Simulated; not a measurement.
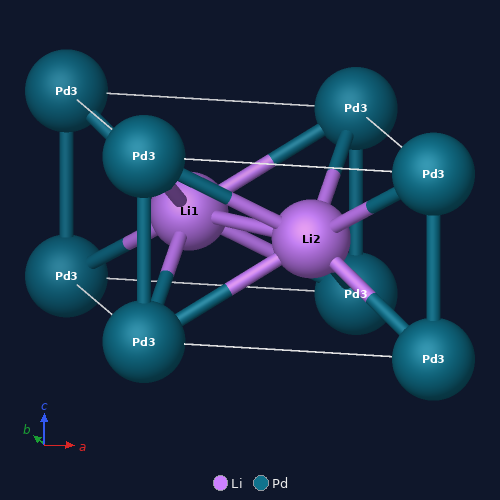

The system is Li₂Pd (P6/mmm, No. 191; 3 atoms in the cell); the picture shows the reference structure. The energy is mapped over two homogeneous strains (x along [1 0 0], y along [1 2 0], z along [0 0 1] of the conventional cell). Coordinates scanned: (1) engineering shear strain xz; (2) normal strain along z. Nothing is relaxed (fractional coordinates fixed). Grid: 7 × 7 points; 28 points were computed and 21 follow by symmetry. Points are written as (first, second). Energies are in meV/atom, from the lowest grid point. All numbers below come from DFT PBEsol, scalar-relativistic, plane waves, PAW. Settings: cutoff 520 eV, k-mesh 12×12×14 in the order of the run's cell vectors, gaussian smearing 0.15 eV, no spin polarisation.

Its coordinates:

```
CELL_PARAMETERS angstrom
4.20086 0.00000 0.00000
-2.10043 3.63805 0.00000
0.00000 0.00000 2.66210
ATOMIC_POSITIONS crystal
Li 0.33333 0.66667 0.50000
Li 0.66667 0.33333 0.50000
Pd 0.00000 0.00000 0.00000
```

Range: engineering shear strain xz from −8.0 to 8.0 %; normal strain along z from −7.00 to 7.00 %.

What landscape does the calculation give?

The lowest grid point is at (0.0 %, 0.00 %). It is the only kind of minimum in the scanned range. The highest grid point, (−8.0 %, −7.00 %), lies 50.4 meV/atom above the lowest. Round the minimum the two coordinates are nearly uncoupled.

```tsv
normal strain along z ↓, engineering shear strain xz →	−8.0	−5.3	−2.7	0.0	2.7	5.3	8.0
7.00	32.8	30.9	29.8	29.4	29.8	30.9	32.8
4.67	18.1	16.1	14.8	14.4	14.8	16.1	18.1
2.33	8.2	6.0	4.6	4.2	4.6	6.0	8.2
0.00	4.3	1.9	0.5	0.0	0.5	1.9	4.3
−2.33	8.2	5.6	4.1	3.6	4.1	5.6	8.2
−4.67	22.4	19.9	18.3	17.8	18.3	19.9	22.4
−7.00	50.4	48.0	46.5	46.0	46.5	48.0	50.4
```

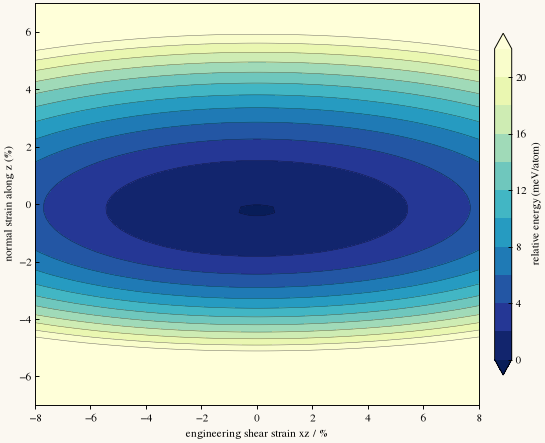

The picture shows filled contours, one colour for all values above the top of the scale. Between grid points the surface is interpolated.

Each point was launched as `dft run input.yaml --threads 1 --pin off --max-ram 2048MiB --backend cpu --events-out ev --progress --plain --runs-dir out`. Time for the 28 points that were run: 16 min on 1 thread of Arm Neoverse N1, with other jobs on the host.
